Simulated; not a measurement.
# H2F (doublet): B2PLYP, RPA-PBE over a scan of the distance H1–H2 along a hydrogen transfer, cc-pVDZ

Aim: run H2F (doublet) with these functionals over a scan of the distance H1–H2 along a hydrogen transfer, and hold them against the top wave-function level at the same points.

The runs use an electronic-structure code, Gaussian basis; cc-pVDZ, all electrons in the functionals, frozen cores in the correlation of double hybrids and RPA.

The runs, in order: B2PLYP, RPA-PBE, at 0.693 Å; 0.745 Å; 0.782 Å; 0.818 Å; 0.855 Å; 0.891 Å; 0.928 Å; 0.964 Å; 1.001 Å.

## Step 1: What is computed

The geometry derives from fragments relaxed apart (PBE0/def2-TZVP) and kept rigid, so it is no stationary point. A hydrogen atom is moved between rigid fragments.

3 atoms, charge 0, spin multiplicity 2.

Atoms are counted from 1 here; the program's logs count them from 0.

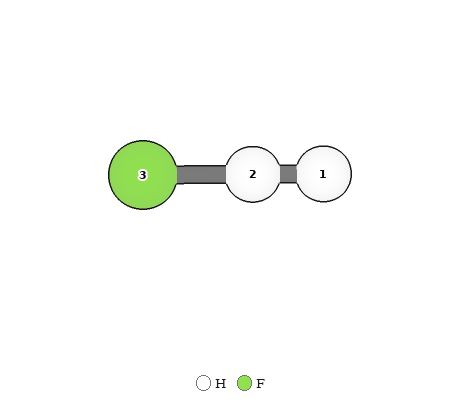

The structure; hydrogen white, fluorine green; atoms are numbered from 1 in the order of the file.

No dispersion term is added.

The geometry shown and the zero of energy belong to the point 0.745 Å. The yardstick, UCCSDTQ, and other wave-function levels (R restricted, U unrestricted, valence and pair active spaces) come from earlier runs.

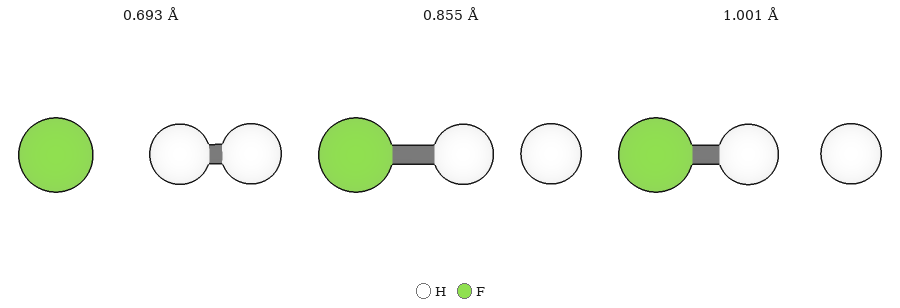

Three points of the scan; sticks are drawn by distance.

## Step 2: B2PLYP, 0.693 Å

The input, in.yaml:

```yaml
crystal:
  periodic: [false, false, false]
  atoms:
    - {symbol: H, position_ang: [0.000000, 0.000000, -0.864667]}
    - {symbol: H, position_ang: [0.000000, 0.000000, -0.171667]}
    - {symbol: F, position_ang: [0.000000, 0.000000, 1.036333]}
basis:
  gaussian: {orbitals: cc-pVDZ}
magnetization: {spin_polarized: true, initial_magnetization: 1}
hamiltonian: {xc: {name: B2PLYP}}
correlation: {electrons: outside_noble_gas}
```

Started as:

```sh
> dft run in.yaml --threads 1 --pin off --events-out ev --progress --plain --max-ram 5632MiB --backend cpu
```

Output:

```text
Functional definition: B2PLYP
  name "B2PLYP"
  cite "Grimme, J. Chem. Phys. 124, 034108 (2006) doi:10.1063/1.2148954"
  cite "Becke, Phys. Rev. A 38, 3098 (1988) doi:10.1103/PhysRevA.38.3098"
  cite "Lee, Yang & Parr, Phys. Rev. B 37, 785 (1988) doi:10.1103/PhysRevB.37.785"
  parameter a = 0.53
  parameter c = 0.27
  exchange = (1 - a)*b88_x + a*exact_x
  correlation = (1 - c)*lyp_c + c*(mp2_os + mp2_ss)
213 factors; integrals over basis functions are off by at most 1.3e-3 eV
mean field evaluation 1: about -2740.7538 eV, gradient 1.3e1 eV
mean field evaluation 2: about -2740.7541 eV, gradient 1.3e1 eV
mean field evaluation 4: about -2741.5196 eV, gradient 1.5e0 eV
mean field evaluation 8: about -2741.5451 eV, gradient 6.4e-2 eV
mean field evaluation 16: about -2741.5452 eV, gradient 3.7e-6 eV
mean field -2741.54515455 eV, -100.7499261436 hartree, gradient 3.7e-6 eV, S^2 0.762020; 0 other end points of the search recorded, 0 dependent functions left out
1 core orbitals not correlated: weight in the atoms' cores, before any rotation towards them, 1.000 or more for the frozen orbitals, at most 0.000 for the correlated occupied ones
reference -2741.54521688 eV, -100.7499284341 hartree; 5, 4 occupied and 18, 19 virtual orbitals, 213 factors
second order -6.27017213 eV of doubles, -0.00000000 eV of singles
Total energy: -2743.23816335 eV, -100.8121430696 hartree
```

It took 0.31 s on 1 thread of AMD EPYC 7R13, shared host.

From the report: ⟨S²⟩ of the determinant 0.762 (pure doublet: 0.75).

## Step 3: B2PLYP, 0.745 Å

The input, in.yaml:

```yaml
crystal:
  periodic: [false, false, false]
  atoms:
    - {symbol: H, position_ang: [0.000000, 0.000000, -0.882000]}
    - {symbol: H, position_ang: [0.000000, 0.000000, -0.137000]}
    - {symbol: F, position_ang: [0.000000, 0.000000, 1.019000]}
basis:
  gaussian: {orbitals: cc-pVDZ}
magnetization: {spin_polarized: true, initial_magnetization: 1}
hamiltonian: {xc: {name: B2PLYP}}
correlation: {electrons: outside_noble_gas}
```

Same command.

Output:

```text
Functional definition: B2PLYP
  name "B2PLYP"
  cite "Grimme, J. Chem. Phys. 124, 034108 (2006) doi:10.1063/1.2148954"
  cite "Becke, Phys. Rev. A 38, 3098 (1988) doi:10.1103/PhysRevA.38.3098"
  cite "Lee, Yang & Parr, Phys. Rev. B 37, 785 (1988) doi:10.1103/PhysRevB.37.785"
  parameter a = 0.53
  parameter c = 0.27
  exchange = (1 - a)*b88_x + a*exact_x
  correlation = (1 - c)*lyp_c + c*(mp2_os + mp2_ss)
213 factors; integrals over basis functions are off by at most 1.5e-3 eV
mean field evaluation 1: about -2740.8450 eV, gradient 1.4e1 eV
mean field evaluation 2: about -2740.8453 eV, gradient 1.4e1 eV
mean field evaluation 4: about -2741.7058 eV, gradient 1.4e0 eV
mean field evaluation 8: about -2741.7270 eV, gradient 6.6e-2 eV
mean field evaluation 16: about -2741.7270 eV, gradient 3.9e-6 eV
mean field -2741.72701445 eV, -100.7566093718 hartree, gradient 3.9e-6 eV, S^2 0.763910; 0 other end points of the search recorded, 0 dependent functions left out
1 core orbitals not correlated: weight in the atoms' cores, before any rotation towards them, 1.000 or more for the frozen orbitals, at most 0.000 for the correlated occupied ones
reference -2741.72707760 eV, -100.7566116924 hartree; 5, 4 occupied and 18, 19 virtual orbitals, 213 factors
second order -6.46170491 eV of doubles, -0.00000000 eV of singles
Total energy: -2743.47173792 eV, -100.8207267768 hartree
```

Wall time 0.46 s (1 thread of AMD EPYC 7R13, shared host).

From the report: ⟨S²⟩ of the determinant 0.764 (pure doublet: 0.75).

## Step 4: B2PLYP, 0.782 Å

The input, in.yaml:

```yaml
crystal:
  periodic: [false, false, false]
  atoms:
    - {symbol: H, position_ang: [0.000000, 0.000000, -0.894333]}
    - {symbol: H, position_ang: [0.000000, 0.000000, -0.112333]}
    - {symbol: F, position_ang: [0.000000, 0.000000, 1.006667]}
basis:
  gaussian: {orbitals: cc-pVDZ}
magnetization: {spin_polarized: true, initial_magnetization: 1}
hamiltonian: {xc: {name: B2PLYP}}
correlation: {electrons: outside_noble_gas}
```

Launched as before.

Output:

```text
Functional definition: B2PLYP
  name "B2PLYP"
  cite "Grimme, J. Chem. Phys. 124, 034108 (2006) doi:10.1063/1.2148954"
  cite "Becke, Phys. Rev. A 38, 3098 (1988) doi:10.1103/PhysRevA.38.3098"
  cite "Lee, Yang & Parr, Phys. Rev. B 37, 785 (1988) doi:10.1103/PhysRevB.37.785"
  parameter a = 0.53
  parameter c = 0.27
  exchange = (1 - a)*b88_x + a*exact_x
  correlation = (1 - c)*lyp_c + c*(mp2_os + mp2_ss)
213 factors; integrals over basis functions are off by at most 1.7e-3 eV
mean field evaluation 1: about -2740.8943 eV, gradient 1.5e1 eV
mean field evaluation 2: about -2740.8948 eV, gradient 1.5e1 eV
mean field evaluation 4: about -2741.8137 eV, gradient 1.3e0 eV
mean field evaluation 8: about -2741.8310 eV, gradient 5.9e-2 eV
mean field evaluation 16: about -2741.8310 eV, gradient 3.8e-6 eV
mean field -2741.83104722 eV, -100.7604325054 hartree, gradient 3.8e-6 eV, S^2 0.764210; 0 other end points of the search recorded, 0 dependent functions left out
1 core orbitals not correlated: weight in the atoms' cores, before any rotation towards them, 1.000 or more for the frozen orbitals, at most 0.000 for the correlated occupied ones
reference -2741.83111114 eV, -100.7604348544 hartree; 5, 4 occupied and 18, 19 virtual orbitals, 213 factors
second order -6.57780683 eV of doubles, -0.00000000 eV of singles
Total energy: -2743.60711898 eV, -100.8257019388 hartree
```

Wall time 0.31 s (1 thread of AMD EPYC 7R13, shared host).

From the report: ⟨S²⟩ of the determinant 0.764 (pure doublet: 0.75).

From 0.745 Å: -3.1 kcal/mol.

## Step 5: B2PLYP, 0.818 Å

The input, in.yaml:

```yaml
crystal:
  periodic: [false, false, false]
  atoms:
    - {symbol: H, position_ang: [0.000000, 0.000000, -0.906333]}
    - {symbol: H, position_ang: [0.000000, 0.000000, -0.088333]}
    - {symbol: F, position_ang: [0.000000, 0.000000, 0.994667]}
basis:
  gaussian: {orbitals: cc-pVDZ}
magnetization: {spin_polarized: true, initial_magnetization: 1}
hamiltonian: {xc: {name: B2PLYP}}
correlation: {electrons: outside_noble_gas}
```

The command is unchanged.

Output:

```text
Functional definition: B2PLYP
  name "B2PLYP"
  cite "Grimme, J. Chem. Phys. 124, 034108 (2006) doi:10.1063/1.2148954"
  cite "Becke, Phys. Rev. A 38, 3098 (1988) doi:10.1103/PhysRevA.38.3098"
  cite "Lee, Yang & Parr, Phys. Rev. B 37, 785 (1988) doi:10.1103/PhysRevB.37.785"
  parameter a = 0.53
  parameter c = 0.27
  exchange = (1 - a)*b88_x + a*exact_x
  correlation = (1 - c)*lyp_c + c*(mp2_os + mp2_ss)
213 factors; integrals over basis functions are off by at most 1.7e-3 eV
mean field evaluation 1: about -2740.9406 eV, gradient 1.6e1 eV
mean field evaluation 2: about -2740.9409 eV, gradient 1.6e1 eV
mean field evaluation 4: about -2741.9109 eV, gradient 1.2e0 eV
mean field evaluation 8: about -2741.9249 eV, gradient 4.3e-2 eV
mean field evaluation 16: about -2741.9249 eV, gradient 3.3e-6 eV
mean field -2741.92492222 eV, -100.7638823481 hartree, gradient 3.3e-6 eV, S^2 0.763440; 0 other end points of the search recorded, 0 dependent functions left out
1 core orbitals not correlated: weight in the atoms' cores, before any rotation towards them, 1.000 or more for the frozen orbitals, at most 0.000 for the correlated occupied ones
reference -2741.92498702 eV, -100.7638847295 hartree; 5, 4 occupied and 18, 19 virtual orbitals, 213 factors
second order -6.66278454 eV of doubles, -0.00000000 eV of singles
Total energy: -2743.72393885 eV, -100.8299949897 hartree
```

Wall time 0.31 s (1 thread of AMD EPYC 7R13, shared host).

From the report: ⟨S²⟩ of the determinant 0.763 (pure doublet: 0.75).

From 0.745 Å: -5.8 kcal/mol.

## Step 6: B2PLYP, 0.855 Å

The input, in.yaml:

```yaml
crystal:
  periodic: [false, false, false]
  atoms:
    - {symbol: H, position_ang: [0.000000, 0.000000, -0.918667]}
    - {symbol: H, position_ang: [0.000000, 0.000000, -0.063667]}
    - {symbol: F, position_ang: [0.000000, 0.000000, 0.982333]}
basis:
  gaussian: {orbitals: cc-pVDZ}
magnetization: {spin_polarized: true, initial_magnetization: 1}
hamiltonian: {xc: {name: B2PLYP}}
correlation: {electrons: outside_noble_gas}
```

The command is unchanged.

Output:

```text
Functional definition: B2PLYP
  name "B2PLYP"
  cite "Grimme, J. Chem. Phys. 124, 034108 (2006) doi:10.1063/1.2148954"
  cite "Becke, Phys. Rev. A 38, 3098 (1988) doi:10.1103/PhysRevA.38.3098"
  cite "Lee, Yang & Parr, Phys. Rev. B 37, 785 (1988) doi:10.1103/PhysRevB.37.785"
  parameter a = 0.53
  parameter c = 0.27
  exchange = (1 - a)*b88_x + a*exact_x
  correlation = (1 - c)*lyp_c + c*(mp2_os + mp2_ss)
215 factors; integrals over basis functions are off by at most 1.5e-3 eV
mean field evaluation 1: about -2740.9884 eV, gradient 1.6e1 eV
mean field evaluation 2: about -2740.9885 eV, gradient 1.6e1 eV
mean field evaluation 4: about -2742.0062 eV, gradient 1.1e0 eV
mean field evaluation 8: about -2742.0181 eV, gradient 2.1e-2 eV
mean field evaluation 16: about -2742.0181 eV, gradient 2.6e-6 eV
mean field -2742.01813233 eV, -100.7673077564 hartree, gradient 2.6e-6 eV, S^2 0.761710; 0 other end points of the search recorded, 0 dependent functions left out
1 core orbitals not correlated: weight in the atoms' cores, before any rotation towards them, 1.000 or more for the frozen orbitals, at most 0.000 for the correlated occupied ones
reference -2742.01819817 eV, -100.7673101762 hartree; 5, 4 occupied and 18, 19 virtual orbitals, 215 factors
second order -6.71366612 eV of doubles, -0.00000000 eV of singles
Total energy: -2743.83088803 eV, -100.8339252996 hartree
```

Wall time 0.3 s (1 thread of AMD EPYC 7R13, shared host).

From the report: ⟨S²⟩ of the determinant 0.762 (pure doublet: 0.75).

From 0.745 Å: -8.3 kcal/mol.

## Step 7: B2PLYP, 0.891 Å

The input, in.yaml:

```yaml
crystal:
  periodic: [false, false, false]
  atoms:
    - {symbol: H, position_ang: [0.000000, 0.000000, -0.930667]}
    - {symbol: H, position_ang: [0.000000, 0.000000, -0.039667]}
    - {symbol: F, position_ang: [0.000000, 0.000000, 0.970333]}
basis:
  gaussian: {orbitals: cc-pVDZ}
magnetization: {spin_polarized: true, initial_magnetization: 1}
hamiltonian: {xc: {name: B2PLYP}}
correlation: {electrons: outside_noble_gas}
```

The command is unchanged.

Output:

```text
Functional definition: B2PLYP
  name "B2PLYP"
  cite "Grimme, J. Chem. Phys. 124, 034108 (2006) doi:10.1063/1.2148954"
  cite "Becke, Phys. Rev. A 38, 3098 (1988) doi:10.1103/PhysRevA.38.3098"
  cite "Lee, Yang & Parr, Phys. Rev. B 37, 785 (1988) doi:10.1103/PhysRevB.37.785"
  parameter a = 0.53
  parameter c = 0.27
  exchange = (1 - a)*b88_x + a*exact_x
  correlation = (1 - c)*lyp_c + c*(mp2_os + mp2_ss)
215 factors; integrals over basis functions are off by at most 1.5e-3 eV
mean field evaluation 1: about -2741.0316 eV, gradient 1.7e1 eV
mean field evaluation 2: about -2741.0314 eV, gradient 1.7e1 eV
mean field evaluation 4: about -2742.0916 eV, gradient 1.1e0 eV
mean field evaluation 8: about -2742.1030 eV, gradient 7.8e-3 eV
mean field evaluation 16: about -2742.1030 eV, gradient 1.6e-6 eV
mean field -2742.10295195 eV, -100.7704248201 hartree, gradient 1.6e-6 eV, S^2 0.759524; 0 other end points of the search recorded, 0 dependent functions left out
1 core orbitals not correlated: weight in the atoms' cores, before any rotation towards them, 1.000 or more for the frozen orbitals, at most 0.000 for the correlated occupied ones
reference -2742.10301895 eV, -100.7704272823 hartree; 5, 4 occupied and 18, 19 virtual orbitals, 215 factors
second order -6.72582010 eV of doubles, -0.00000000 eV of singles
Total energy: -2743.91899038 eV, -100.8371630014 hartree
```

It took 0.28 s on 1 thread of AMD EPYC 7R13, shared host.

From the report: ⟨S²⟩ of the determinant 0.760 (pure doublet: 0.75).

From 0.745 Å: -10.3 kcal/mol.

## Step 8: B2PLYP, 0.928 Å

The input, in.yaml:

```yaml
crystal:
  periodic: [false, false, false]
  atoms:
    - {symbol: H, position_ang: [0.000000, 0.000000, -0.943000]}
    - {symbol: H, position_ang: [0.000000, 0.000000, -0.015000]}
    - {symbol: F, position_ang: [0.000000, 0.000000, 0.958000]}
basis:
  gaussian: {orbitals: cc-pVDZ}
magnetization: {spin_polarized: true, initial_magnetization: 1}
hamiltonian: {xc: {name: B2PLYP}}
correlation: {electrons: outside_noble_gas}
```

Launched as before.

Output:

```text
Functional definition: B2PLYP
  name "B2PLYP"
  cite "Grimme, J. Chem. Phys. 124, 034108 (2006) doi:10.1063/1.2148954"
  cite "Becke, Phys. Rev. A 38, 3098 (1988) doi:10.1103/PhysRevA.38.3098"
  cite "Lee, Yang & Parr, Phys. Rev. B 37, 785 (1988) doi:10.1103/PhysRevB.37.785"
  parameter a = 0.53
  parameter c = 0.27
  exchange = (1 - a)*b88_x + a*exact_x
  correlation = (1 - c)*lyp_c + c*(mp2_os + mp2_ss)
215 factors; integrals over basis functions are off by at most 1.6e-3 eV
mean field evaluation 1: about -2741.0628 eV, gradient 1.7e1 eV
mean field evaluation 2: about -2741.0624 eV, gradient 1.7e1 eV
mean field evaluation 4: about -2742.1630 eV, gradient 1.0e0 eV
mean field evaluation 8: about -2742.1746 eV, gradient 2.3e-2 eV
mean field evaluation 16: about -2742.1746 eV, gradient 8.7e-7 eV
mean field -2742.17458147 eV, -100.7730571565 hartree, gradient 8.7e-7 eV, S^2 0.757241; 0 other end points of the search recorded, 0 dependent functions left out
1 core orbitals not correlated: weight in the atoms' cores, before any rotation towards them, 1.000 or more for the frozen orbitals, at most 0.000 for the correlated occupied ones
reference -2742.17464980 eV, -100.7730596676 hartree; 5, 4 occupied and 18, 19 virtual orbitals, 215 factors
second order -6.70411216 eV of doubles, -0.00000000 eV of singles
Total energy: -2743.98476009 eV, -100.8395799936 hartree
```

Run time: 0.34 s. Hardware: 1 thread of AMD EPYC 7R13, shared host.

From the report: ⟨S²⟩ of the determinant 0.757 (pure doublet: 0.75).

From 0.745 Å: -11.8 kcal/mol.

## Step 9: B2PLYP, 0.964 Å

The input, in.yaml:

```yaml
crystal:
  periodic: [false, false, false]
  atoms:
    - {symbol: H, position_ang: [0.000000, 0.000000, -0.955000]}
    - {symbol: H, position_ang: [0.000000, 0.000000, 0.009000]}
    - {symbol: F, position_ang: [0.000000, 0.000000, 0.946000]}
basis:
  gaussian: {orbitals: cc-pVDZ}
magnetization: {spin_polarized: true, initial_magnetization: 1}
hamiltonian: {xc: {name: B2PLYP}}
correlation: {electrons: outside_noble_gas}
```

The command is unchanged.

Output:

```text
Functional definition: B2PLYP
  name "B2PLYP"
  cite "Grimme, J. Chem. Phys. 124, 034108 (2006) doi:10.1063/1.2148954"
  cite "Becke, Phys. Rev. A 38, 3098 (1988) doi:10.1103/PhysRevA.38.3098"
  cite "Lee, Yang & Parr, Phys. Rev. B 37, 785 (1988) doi:10.1103/PhysRevB.37.785"
  parameter a = 0.53
  parameter c = 0.27
  exchange = (1 - a)*b88_x + a*exact_x
  correlation = (1 - c)*lyp_c + c*(mp2_os + mp2_ss)
215 factors; integrals over basis functions are off by at most 1.6e-3 eV
mean field evaluation 1: about -2741.0659 eV, gradient 1.8e1 eV
mean field evaluation 2: about -2741.0655 eV, gradient 1.8e1 eV
mean field evaluation 4: about -2742.2022 eV, gradient 1.0e0 eV
mean field evaluation 8: about -2742.2142 eV, gradient 3.0e-2 eV
mean field -2742.21424512 eV, -100.7745147688 hartree, gradient 9.7e-6 eV, S^2 0.755307; 0 other end points of the search recorded, 0 dependent functions left out
1 core orbitals not correlated: weight in the atoms' cores, before any rotation towards them, 1.000 or more for the frozen orbitals, at most 0.000 for the correlated occupied ones
reference -2742.21431489 eV, -100.7745173324 hartree; 5, 4 occupied and 18, 19 virtual orbitals, 215 factors
second order -6.65747268 eV of doubles, -0.00000000 eV of singles
Total energy: -2744.01183251 eV, -100.8405748867 hartree
```

Wall time 0.28 s (1 thread of AMD EPYC 7R13, shared host).

From the report: ⟨S²⟩ of the determinant 0.755 (pure doublet: 0.75).

From 0.745 Å: -12.5 kcal/mol.

## Step 10: B2PLYP, 1.001 Å

The input, in.yaml:

```yaml
crystal:
  periodic: [false, false, false]
  atoms:
    - {symbol: H, position_ang: [0.000000, 0.000000, -0.967333]}
    - {symbol: H, position_ang: [0.000000, 0.000000, 0.033667]}
    - {symbol: F, position_ang: [0.000000, 0.000000, 0.933667]}
basis:
  gaussian: {orbitals: cc-pVDZ}
magnetization: {spin_polarized: true, initial_magnetization: 1}
hamiltonian: {xc: {name: B2PLYP}}
correlation: {electrons: outside_noble_gas}
```

The command is unchanged.

Output:

```text
Functional definition: B2PLYP
  name "B2PLYP"
  cite "Grimme, J. Chem. Phys. 124, 034108 (2006) doi:10.1063/1.2148954"
  cite "Becke, Phys. Rev. A 38, 3098 (1988) doi:10.1103/PhysRevA.38.3098"
  cite "Lee, Yang & Parr, Phys. Rev. B 37, 785 (1988) doi:10.1103/PhysRevB.37.785"
  parameter a = 0.53
  parameter c = 0.27
  exchange = (1 - a)*b88_x + a*exact_x
  correlation = (1 - c)*lyp_c + c*(mp2_os + mp2_ss)
213 factors; integrals over basis functions are off by at most 1.5e-3 eV
mean field evaluation 1: about -2741.0204 eV, gradient 1.8e1 eV
mean field evaluation 2: about -2741.0200 eV, gradient 1.8e1 eV
mean field evaluation 4: about -2742.1911 eV, gradient 1.0e0 eV
mean field evaluation 8: about -2742.2034 eV, gradient 3.0e-2 eV
mean field evaluation 16: about -2742.2034 eV, gradient 1.1e-6 eV
mean field -2742.20337114 eV, -100.7741151572 hartree, gradient 1.1e-6 eV, S^2 0.753747; 0 other end points of the search recorded, 0 dependent functions left out
1 core orbitals not correlated: weight in the atoms' cores, before any rotation towards them, 1.000 or more for the frozen orbitals, at most 0.000 for the correlated occupied ones
reference -2742.20344251 eV, -100.7741177801 hartree; 5, 4 occupied and 18, 19 virtual orbitals, 213 factors
second order -6.59200581 eV of doubles, -0.00000000 eV of singles
Total energy: -2743.98328408 eV, -100.8395257514 hartree
```

It took 0.3 s on 1 thread of AMD EPYC 7R13, shared host.

From the report: ⟨S²⟩ of the determinant 0.754 (pure doublet: 0.75).

From 0.745 Å: -11.8 kcal/mol.

## Step 11: RPA-PBE, 0.693 Å

The input, in.yaml:

```yaml
crystal:
  periodic: [false, false, false]
  atoms:
    - {symbol: H, position_ang: [0.000000, 0.000000, -0.864667]}
    - {symbol: H, position_ang: [0.000000, 0.000000, -0.171667]}
    - {symbol: F, position_ang: [0.000000, 0.000000, 1.036333]}
basis:
  gaussian: {orbitals: cc-pVDZ}
magnetization: {spin_polarized: true, initial_magnetization: 1}
hamiltonian: {xc: {name: PBE}}
correlation: {method: rpa, electrons: outside_noble_gas}
```

Launched as before.

Output:

```text
Functional definition: PBE
  name "PBE"
  cite "Perdew, Burke & Ernzerhof, Phys. Rev. Lett. 77, 3865 (1996) doi:10.1103/PhysRevLett.77.3865"
  parent pbe
  parameter kappa = 0.804
  parameter beta = 0.06672455060314922
  exchange = pbe_x(kappa = kappa, mu = beta*pi^2/3)
  correlation = pbe_c(beta = beta)
213 factors; integrals over basis functions are off by at most 1.3e-3 eV
mean field evaluation 1: about -2742.3161 eV, gradient 1.0e1 eV
mean field evaluation 2: about -2742.3156 eV, gradient 1.0e1 eV
mean field evaluation 4: about -2742.6364 eV, gradient 3.8e0 eV
mean field evaluation 8: about -2742.7044 eV, gradient 2.0e-2 eV
mean field evaluation 16: about -2739.4791 eV, gradient 1.5e1 eV
mean field -2742.70436255 eV, -100.7925262519 hartree, gradient 2.6e-6 eV, S^2 0.752794; 0 other end points of the search recorded, 0 dependent functions left out
1 core orbitals not correlated: weight in the atoms' cores, before any rotation towards them, 1.000 or more for the frozen orbitals, at most 0.000 for the correlated occupied ones
reference -2733.16148010 eV, -100.4418317904 hartree; 5, 4 occupied and 18, 19 virtual orbitals, 213 factors
Total energy: -2742.15756743 eV, -100.7724319018 hartree
```

It took 0.31 s on 1 thread of AMD EPYC 7R13, shared host.

From the report: ⟨S²⟩ of the determinant 0.753 (pure doublet: 0.75).

(Continued in part 2 of 2.)
